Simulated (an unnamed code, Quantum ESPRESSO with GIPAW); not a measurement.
# ZnF2: from the crystal structure to its NMR spectrum

The task is to compute the NMR parameters of ZnF2 site by site.

What was measured: 19F isotropic shift -200.7 ppm, in “NMR parameters in alkali, alkaline earth and rare earth fluorides from first principle calculations” (2011; arXiv:1105.1645), quoting earlier work. Shifts are on the scales named with the reference lines below.

Calculated with Quantum ESPRESSO with GIPAW 8.0dev (patched build); DFT, PBE, plane-wave PAW (pslibrary 1.0.0 recipes), scalar-relativistic, GIPAW; a patched development version of the program.

### 1. The starting structure

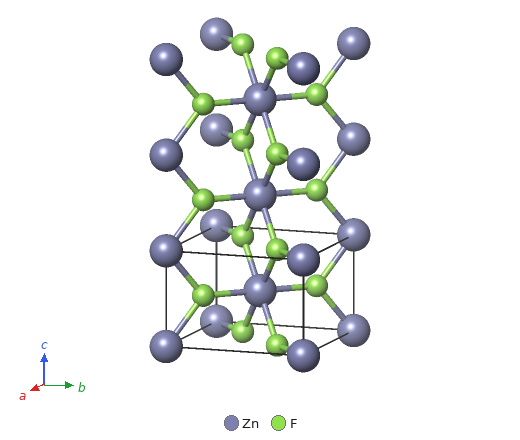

Start, viewed slightly off an axis; zinc blue, fluorine green. 1×1×3 cells are drawn. Some periodic images of atoms are drawn too.

The cell is an entry of the Crystallography Open Database.

### 2. Self-consistent run

First the ground state. The response equations take the occupied wavefunctions as exact, so conv_thr is set much tighter than for an energy. No empty states are asked for: the response is solved without them. The mesh has a spacing of 0.34 Å⁻¹ at most. The PAW files were made with ld1.x from the pslibrary 1.0.0 recipes, with GIPAW reconstruction switched on (the recipe of F slightly mended, as the packaged one fails to give a sound file).

Input file scf.in:

```
&control
  calculation = 'scf'
  prefix = 'x'
  outdir = './tmp/'
  pseudo_dir = './'
/
&system
  ibrav = 0
  nat = 6
  ntyp = 2
  ecutwfc = 55
  ecutrho = 330
  nbnd = 26
/
&electrons
  conv_thr = 1.0d-10
  mixing_beta = 0.7
  electron_maxstep = 100
/
ATOMIC_SPECIES
  Zn 65.380 Zn.pbe-dn-kjpaw_psl.1.0.0-gipaw.UPF
  F 18.998 F.pbe-n-kjpaw_psl.1.0.0-gipaw.UPF
CELL_PARAMETERS angstrom
  4.70480000 0.00000000 0.00000000
  0.00000000 4.70480000 0.00000000
  0.00000000 0.00000000 3.13380000
ATOMIC_POSITIONS crystal
  Zn 0.50000000 0.50000000 0.50000000
  Zn 0.00000000 0.00000000 0.00000000
  F 0.80240000 0.19760000 0.50000000
  F 0.69760000 0.69760000 0.00000000
  F 0.19760000 0.80240000 0.50000000
  F 0.30240000 0.30240000 0.00000000
K_POINTS automatic
  4 4 6 1 1 1
```

Command:

```console
$ mpirun -np 4 pw.x -nk 4 -in scf.in > scf.out
```

The log of the run:

```text
using ibrav=0 with symmetry is DISCOURAGED, use correct ibrav instead

     bravais-lattice index     =            0
     lattice parameter (alat)  =       8.8908  a.u.
     unit-cell volume          =     468.1125 (a.u.)^3
     number of atoms/cell      =            6
     number of atomic types    =            2
     number of electrons       =        52.00
     number of Kohn-Sham states=           26
     kinetic-energy cutoff     =      55.0000  Ry
     charge density cutoff     =     330.0000  Ry
     scf convergence threshold =      1.0E-10
     mixing beta               =       0.7000
     number of iterations used =            8  plain     mixing
     Exchange-correlation= SLA-PW-PBX-PBC
                           (   1   4   3   4   0   0   0)
[...]
Zn               12.00    65.38000     Zn( 1.00)
     F                 7.00    18.99800     F ( 1.00)

     16 Sym. Ops., with inversion, found ( 8 have fractional translation)
[...]
number of k points=     9
[...]
Dense  grid:    47287 G-vectors     FFT dimensions: (  54,  54,  36)

     Smooth grid:    25659 G-vectors     FFT dimensions: (  48,  48,  30)

     Check: negative core charge=   -0.000002

     Initial potential from superposition of free atoms

     starting charge      51.9926, renormalised to      52.0000
     Starting wfcs are   34 randomized atomic wfcs

     Self-consistent Calculation

     iteration #  1     ecut=    55.00 Ry     beta= 0.70
     Davidson diagonalization with overlap
     ethr =  1.00E-02,  avg # of iterations =  2.0

     total energy              =    -725.02674602 Ry
     estimated scf accuracy    <       0.56575702 Ry

     iteration #  2     ecut=    55.00 Ry     beta= 0.70
     Davidson diagonalization with overlap
     ethr =  1.09E-03,  avg # of iterations =  3.9

     total energy              =    -725.21483516 Ry
     estimated scf accuracy    <       0.33535670 Ry

     iteration #  3     ecut=    55.00 Ry     beta= 0.70
     Davidson diagonalization with overlap
     ethr =  6.45E-04,  avg # of iterations =  2.0

     total energy              =    -725.27159372 Ry
     estimated scf accuracy    <       0.00460124 Ry

[...]
total energy              =    -725.27443219 Ry
[...]
iteration # 10     ecut=    55.00 Ry     beta= 0.70
     Davidson diagonalization with overlap
     ethr =  5.49E-11,  avg # of iterations =  2.0

     total energy              =    -725.27443219 Ry
     estimated scf accuracy    <          7.4E-10 Ry

     iteration # 11     ecut=    55.00 Ry     beta= 0.70
     Davidson diagonalization with overlap
     ethr =  1.42E-12,  avg # of iterations =  3.9

     End of self-consistent calculation
     [one-electron energies left out]

!    total energy              =    -725.27443219 Ry
     total all-electron energy =     -7983.719380 Ry
     estimated scf accuracy    <          8.8E-11 Ry

     The total energy is the sum of the following terms:
     one-electron contribution =    -229.74278151 Ry
     hartree contribution      =     166.37686692 Ry
     xc contribution           =    -133.18720735 Ry
     ewald contribution        =    -293.25649456 Ry
     one-center paw contrib.   =    -235.46481570 Ry

     convergence has been achieved in  11 iterations
[...]
JOB DONE.
```

It converged in 11 cycles to an estimated accuracy of 9e-11 Ry, on 9 irreducible k-points.

### 3. Shieldings

A uniform field breaks periodicity, so gipaw.x applies it as a wave of small q and takes the limit. It solves for the first-order states, builds the induced current and gets the field at each nucleus by Biot–Savart; the PAW spheres add what the smooth waves miss near the nuclei. pawproj makes the reconstruction use the PAW data sets' own projectors.

Input file nmr.in:

```
&inputgipaw
  job = 'nmr'
  prefix = 'x'
  tmp_dir = './tmp/'
  restart_mode = 'from_scratch'
  verbosity = 'low'
  q_gipaw = 0.01
  spline_ps = .true.
  conv_threshold = 1.0d-14
  use_nmr_macroscopic_shape = .false.
  pawproj(1) = .true.
  pawproj(2) = .true.
/
```

Command:

```console
$ mpirun -np 4 gipaw.x -in nmr.in > nmr.out
```

The log of the run:

```text
[banner, memory and clock lines left out]
[a note of our patched build left out]

     Parallelizing q-star over 1 images

     IMPORTANT: XC functional enforced from input :
     Exchange-correlation= PBE
                           (   1   4   3   4   0   0   0)
     Any further DFT definition will be discarded
     Please, verify this is what you really want

     Check: negative core charge=   -0.000002
[...]
alpha_pv=     43.5246 eV

     spline_ps is .false., expect some extrapolation errors

     q-space interpolation up to    66.00 Rydberg

     GIPAW job: nmr
     NMR macroscopic correction: no
[...]
Computing the magnetic susceptibility     isolve=0    ethr=  0.1000E-13
     Starting from scratch
     k-point #    1 of     9      pool #  1
[...]
End of magnetic susceptibility calculation

     f-sum rule (1st term):
           -34.0151          0.0000          0.0000
             0.0000        -34.0151          0.0000
             0.0000          0.0000        -34.0484

     f-sum rule (2nd term):
            -1.5156          0.0000          0.0000
             0.0000         -1.5156          0.0000
             0.0000          0.0000         -1.4814

     f-sum rule (should be   -35.5213):
           -35.5307          0.0000          0.0000
             0.0000        -35.5307          0.0000
             0.0000          0.0000        -35.5299

[... susceptibilities left out ...]
     Contributions to the NMR chemical shifts: -------------------------------

     Macroscopic shape contribution in ppm:                    0.00
             0.0000          0.0000          0.0000
             0.0000          0.0000          0.0000
             0.0000          0.0000          0.0000

     Core contribution in ppm:

     Atom  1  Zn  pos: (  0.500000  0.500000  0.333043)  core sigma:        2275.73
     Atom  2  Zn  pos: (  0.000000  0.000000  0.000000)  core sigma:        2275.73
     Atom  3  F   pos: (  0.802400  0.197600  0.333043)  core sigma:         306.42
     Atom  4  F   pos: (  0.697600  0.697600  0.000000)  core sigma:         306.42
     Atom  5  F   pos: (  0.197600  0.802400  0.333043)  core sigma:         306.42
     Atom  6  F   pos: (  0.302400  0.302400  0.000000)  core sigma:         306.42

     Bare contribution in ppm:

     Atom  1  Zn  pos: (  0.500000  0.500000  0.333043)  bare sigma:          37.92
[...]
Atom  2  Zn  pos: (  0.000000  0.000000  0.000000)  bare sigma:          37.92
[...]
Atom  3  F   pos: (  0.802400  0.197600  0.333043)  bare sigma:          98.15
[...]
Atom  4  F   pos: (  0.697600  0.697600  0.000000)  bare sigma:          98.15
[...]
Atom  5  F   pos: (  0.197600  0.802400  0.333043)  bare sigma:          98.15
[...]
Atom  6  F   pos: (  0.302400  0.302400  0.000000)  bare sigma:          98.15
[...]
Diamagnetic contribution in ppm:

     Atom  1  Zn  pos: (  0.500000  0.500000  0.333043)  dia sigma:         216.15
[...]
Atom  2  Zn  pos: (  0.000000  0.000000  0.000000)  dia sigma:         216.15
[...]
Atom  3  F   pos: (  0.802400  0.197600  0.333043)  dia sigma:          42.98
[...]
Atom  4  F   pos: (  0.697600  0.697600  0.000000)  dia sigma:          42.98
[...]
Atom  5  F   pos: (  0.197600  0.802400  0.333043)  dia sigma:          42.98
[...]
Atom  6  F   pos: (  0.302400  0.302400  0.000000)  dia sigma:          42.98
[...]
Paramagnetic contribution in ppm:

     Atom  1  Zn  pos: (  0.500000  0.500000  0.333043)  para sigma:         971.36
[...]
Atom  2  Zn  pos: (  0.000000  0.000000  0.000000)  para sigma:         971.36
[...]
Atom  3  F   pos: (  0.802400  0.197600  0.333043)  para sigma:         227.15
[...]
Atom  4  F   pos: (  0.697600  0.697600  0.000000)  para sigma:         227.15
[...]
Atom  5  F   pos: (  0.197600  0.802400  0.333043)  para sigma:         227.15
[...]
Atom  6  F   pos: (  0.302400  0.302400  0.000000)  para sigma:         227.15
[...]
Paramagnetic US occ-occ contribution in ppm:

     Atom  1  Zn  pos: (  0.500000  0.500000  0.333043)  para_oo sigma:          -7.50
[...]
Atom  2  Zn  pos: (  0.000000  0.000000  0.000000)  para_oo sigma:          -7.50
[...]
Atom  3  F   pos: (  0.802400  0.197600  0.333043)  para_oo sigma:          -2.14
[...]
Atom  4  F   pos: (  0.697600  0.697600  0.000000)  para_oo sigma:          -2.14
[...]
Atom  5  F   pos: (  0.197600  0.802400  0.333043)  para_oo sigma:          -2.14
[...]
Atom  6  F   pos: (  0.302400  0.302400  0.000000)  para_oo sigma:          -2.14
[...]
Paramagnetic US L_R Q_R contribution in ppm:

     Atom  1  Zn  pos: (  0.500000  0.500000  0.333043)  para_lq sigma:       -1667.97
[...]
Atom  2  Zn  pos: (  0.000000  0.000000  0.000000)  para_lq sigma:       -1667.97
[...]
Atom  3  F   pos: (  0.802400  0.197600  0.333043)  para_lq sigma:        -326.73
[...]
Atom  4  F   pos: (  0.697600  0.697600  0.000000)  para_lq sigma:        -326.73
[...]
Atom  5  F   pos: (  0.197600  0.802400  0.333043)  para_lq sigma:        -326.73
[...]
Atom  6  F   pos: (  0.302400  0.302400  0.000000)  para_lq sigma:        -326.73
[...]
Total NMR chemical shifts in ppm: ---------------------------------------
     (adopting the Simpson convention for anisotropy and asymmetry)-----------

     Atom  1  Zn  pos: (  0.500000  0.500000  0.333043)  Total sigma:        1825.69
          1804.5921        -18.9176          0.0000
           -18.9176       1804.5921          0.0000
             0.0000          0.0000       1867.8900

     Zn      1    anisotropy:     63.30    eta:    0.8966
[...]
Atom  2  Zn  pos: (  0.000000  0.000000  0.000000)  Total sigma:        1825.69
[... its tensor is left out ...]
     Atom  3  F   pos: (  0.802400  0.197600  0.333043)  Total sigma:         345.83
           344.3808        -27.7446          0.0000
           -27.7446        344.3808         -0.0000
             0.0000         -0.0000        348.7179

     F       3    anisotropy:    -43.79    eta:    0.8019
[...]
Atom  4  F   pos: (  0.697600  0.697600  0.000000)  Total sigma:         345.83
[... its tensor is left out ...]
     Atom  5  F   pos: (  0.197600  0.802400  0.333043)  Total sigma:         345.83
[... its tensor is left out ...]
     Atom  6  F   pos: (  0.302400  0.302400  0.000000)  Total sigma:         345.83
[... its tensor is left out ...]
```

The f-sum rule is met to 0.0094 of 35.5 (0.03 %). Converged shieldings require that this miss be small, but a small miss does not prove them.

From the symmetric part of each tensor, with principal values σ11 ≤ σ22 ≤ σ33: σ_iso is their mean, the span is σ33 − σ11 and the skew 3(σ_iso − σ22)/span. (gipaw.x prints an anisotropy in another convention.)

```tsv
site	atom no.	atoms in cell	σ_iso (ppm)	span (ppm)	skew
Zn	1	2	1826	82	0.08
F	3	4	345.8	55.5	-0.16
```

The macroscopic shape term is switched off. For a spherical sample the valence susceptibility of this run would add about 9 ppm to every site, a rough estimate, since the susceptibility converges slowly and lacks part of the PAW terms. Differences within the crystal don't depend on it, but shieldings of different compounds can't be compared to better than a few ppm without it.

In this run the largest span is that of Zn (site symmetry mmm), with principal values 1786, 1824 and 1868 ppm.

How the isotropic values are made up (ppm). The core part is that of the free atom's core; bare is the current of the smooth valence states; the last two are what the PAW spheres add to the diamagnetic and the paramagnetic current:

```tsv
site	core	bare	reconstruction, dia	reconstruction, para
Zn	2275.7	37.9	216.1	-704.1
F	306.4	98.1	43.0	-101.7
```

### 4. Field gradients

67Zn has a quadrupole moment, which couples to the field gradient and broadens the lines. The gradient is a property of the ground-state density and needs no response; it is taken from a second code that counts the whole PAW charge. C_Q = eQV_zz/h, with Q = 0.122 barn for 67Zn.

This step: DFT, PBE, plane-wave PAW, default files (PAW set soft_2), scalar-relativistic, field gradients (unnamed code), on the same atoms.

The gradients were asked for in a first single point on this cell, whose log ends:

```text
[... set-up, SCF cycles and energies left out ...]
--- PAW observables at the nuclei: V_zz in 10²¹ V/m², potentials from the cell's mean, atoms counted from 1 ---
  atom   1  Zn V_zz =    +2.166157   η = 0.1662   by run symmetry: allowed   C_q = +6.3900 MHz
  atom   2  Zn V_zz =    +2.166157   η = 0.1662   by run symmetry: allowed   C_q = +6.3900 MHz
  atom   3  F  V_zz =    -8.992959   η = 0.4394   by run symmetry: allowed
  atom   4  F  V_zz =    -8.992959   η = 0.4394   by run symmetry: allowed
  atom   5  F  V_zz =    -8.992959   η = 0.4394   by run symmetry: allowed
  atom   6  F  V_zz =    -8.992959   η = 0.4394   by run symmetry: allowed
[the lines on potentials at the nuclei are left out]
```

It took 0.81 s on 4 threads of Intel Xeon Platinum 8488C (Sapphire Rapids), shared host; peak memory 0.47 GiB.

gipaw.x (job efg) gives them too; on PAW files it lacks the augmentation charge of neighbouring atoms. V_zz in 10²¹ V/m²:

```tsv
site	unnamed code	gipaw.x	η_Q, first	η_Q, second
Zn	2.166	1.804	0.17	0.49
F	-8.993	-11.903	0.44	0.51
```

Among gradients over 0.05 the ratio is farthest from one on F, by 32 %; the first column is used below.

Among nuclei of half-integer spin the second-order effect is largest for 67Zn on Zn (spin 5/2, C_Q 6.39 MHz): at 9.4 T it moves the centre of gravity of the MAS line by -393 ppm from δ_iso, and by a quarter of that at twice the field, by δ_Q = −(3/40)(C_Q/ν0)²(1 + η²/3)[I(I+1) − 3/4]/[I²(2I−1)²] × 10⁶ ppm with ν0 = 25.1 MHz.

### 5. From shieldings to shifts

Spectra are read against a reference compound, and shifts rise as shieldings fall. A slope other than one corrects for the functional's tendency to overstate or understate differences of shielding.

To turn shieldings into shifts, lines fitted to measured solids are used. 19F: δ = (115.2 − σ) / 1.188, zero at CFCl3, fitted to 6 measured values, from BaF2, CdF2, KF, LiF, MgF2 and NaF, with a scatter of 6.4 ppm r.m.s. (this compound left out) (CaF2 fall off this line, as semilocal functionals put their cations' empty d or f shells too low, and are left out), on σ without the shape term. Kinds of site that fitted badly were split off after the misses were seen, so the scatter is that of the points kept.

Covalently bonded atoms count as neighbours within 1.18 times the sum of their radii. Otherwise a cation's neighbours lie within 1.2 times its shortest bond (1.3 for large cations, each anion's radius taken off where they differ), and an anion's are the cations that count it.

```tsv
site	atom no.	atoms in cell	surroundings	bonds (Å)	δ_iso (ppm)	C_Q (MHz)	η_Q
Zn	1	2	ZnF6	2.01 to 2.05	-	6.39	0.17
F	3	4	bound to Zn3	2.01 to 2.05	-194.1	-	-
```

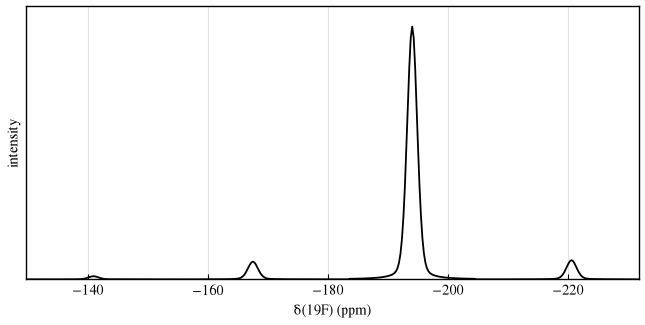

Simulated spectrum: 19F MAS at 25 kHz, 23.5 T (941.8 MHz), lines broadened by 2 ppm; rigid lattice, with dipolar and J couplings left out. Lines over 1.5 % of the strongest (ppm: area): -167.5: 0.07, -194.1: 1.00, -220.6: 0.08. Spinning sidebands lie 26.5 ppm apart.

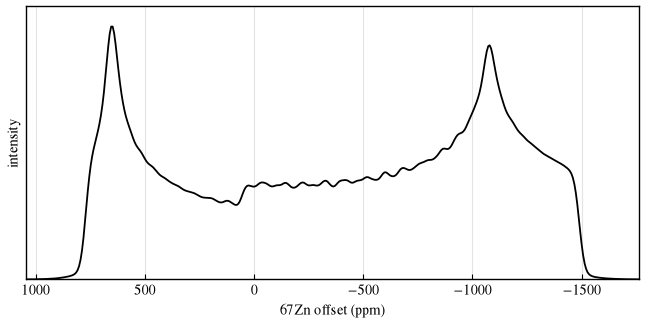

Simulated spectrum: 67Zn static powder, 9.4 T (25.1 MHz), central transition to second order, lines broadened by 45 ppm; the axis counts ppm from the isotropic position of Zn, as −Δσ; rigid lattice, with dipolar and J couplings and satellite transitions left out. Most prominent maxima (ppm: height): 647: 1.00, -1079: 0.93.

### 6. Other settings and structures

Each row names what was changed: another mesh tests the sampling of the zone; another functional shows how far the paramagnetic term hangs on the exchange-correlation form; another cutoff tests the basis.

Changes of σ_iso (ppm) against the run above (PBE, cutoffs 55 and 330 Ry, mesh 4×4×6). A run is marked as doubtful where the f-sum miss passes 0.015 electrons, or that much for each three atoms in larger cells (with Tl, Pb, Hg, Bi or Sn a third of that, or a mesh spacing over 0.26 Å⁻¹), or where the susceptibility is unphysically large.

```tsv
run	f-sum miss	Zn	F
mesh 5×5×7	0.0099	-0.1	-0.5
LDA	0.0089	-47.0	-15.8
cutoffs 40 and 320 Ry (marked)	0.057	-0.5	+0.1
mesh 3×3×4 (coarse on purpose)	0.018	+1.2	+5.1
Wu-Cohen	0.0090	-20.6	-6.5
cutoffs 70 and 420 Ry	0.0012	+0.4	-0.3
```

The largest move is -47.0 ppm, on Zn, from LDA.

### 7. Comparison with the measured values

```tsv
quantity	site	measured	calculated	difference
19F isotropic shift (ppm)	F	-200.7	-194.1	+6.6
```

### 8. Summary of results

```
19F shift                         : -194.1 ppm
67Zn shielding without shape term : 1826 ppm
67Zn size of C_Q                  : 6.39 MHz
```

**Reading.** 19F has one site (bound to Zn3), with isotropic shift -194.1 ppm. Verdict on the shifts: 19F good, missed by 6.7 ppm at most, 1.0 times the scatter of its line. Going to mesh 5×5×7 changes no isotropic shielding by more than 0.47 ppm, so the main run is converged in that respect. Going to cutoffs 70 and 420 Ry changes no isotropic shielding by more than 0.41 ppm, so the main run is converged in that respect. The cheaper run with mesh 3×3×4 is off by 5.1 ppm on F. The largest change with the functional is 47.0 ppm in absolute shielding; part of that drops out once each functional has its own reference line. This build of gipaw.x prints that it is not audited and that its numbers are no references by themselves. It also reports spline_ps as false although the input sets it; why was not traced.

[Banner, clock, file and message-heading lines were taken out of the pw.x and gipaw.x logs.]

[Logs are printed without paths, hosts, clocks, repeated set-up lines and the standing remarks that a program may print on its own settings, such as how far it seeks lower states.]

[Hosts, paths, dates, database ids (printed as entryN), source tags and the programs' standing remarks are cut or masked in the printed files.]

[Where no reference line passes its bar on scatter, no shift is given, so a measured shift of this compound may stand uncompared.]
